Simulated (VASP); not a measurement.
# Bands of AgI along high-symmetry lines

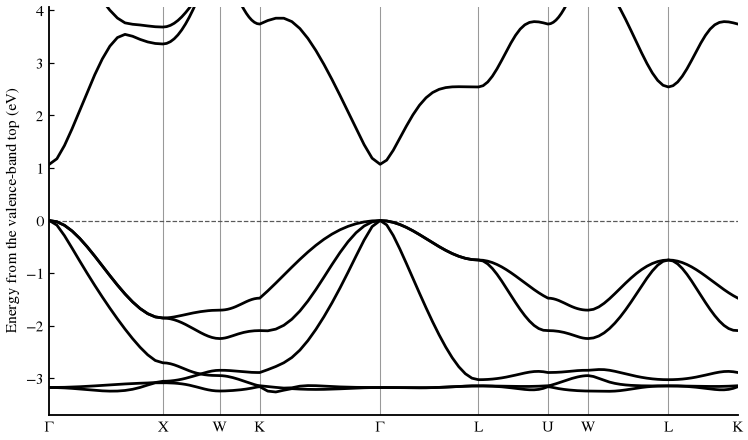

AgI in the cubic space group F4̄3m, a = 6.473 Å. The plot shows bands calculated in VASP with the LDA functional (4 × 4 × 4 k-points). Zero is the top of the valence band.

Both band edges lie at Γ on this path. The gap is 1.07 eV and direct on this path, to within 0.01 eV. The uppermost set of filled bands, five in number, spans 3.3 eV on these lines. LDA as a rule gives too small a gap, so the measured one is probably larger. Spin–orbit coupling is left out; with I in the crystal it would split and shift some of these bands, gaps included.

| point | highest filled (eV) | lowest empty (eV) | difference (eV) |
| --- | --- | --- | --- |
| Γ | 0.00 | 1.07 | 1.07 |
| X | −1.85 | 3.36 | 5.21 |
| W | −1.71 | 4.66 | 6.37 |
| K | −1.48 | 3.74 | 5.22 |
| L | −0.75 | 2.54 | 3.29 |
| U | −1.48 | 3.74 | 5.22 |

Some of these levels lie outside the frame of the plot.

Measured cost: 35 s on 4 MPI ranks of Intel Xeon Platinum 8488C (Sapphire Rapids), shared host (VASP, SCF and bands, LDA, AgI, 2 atoms, k-mesh 4×4×4, cutoff 400 eV).
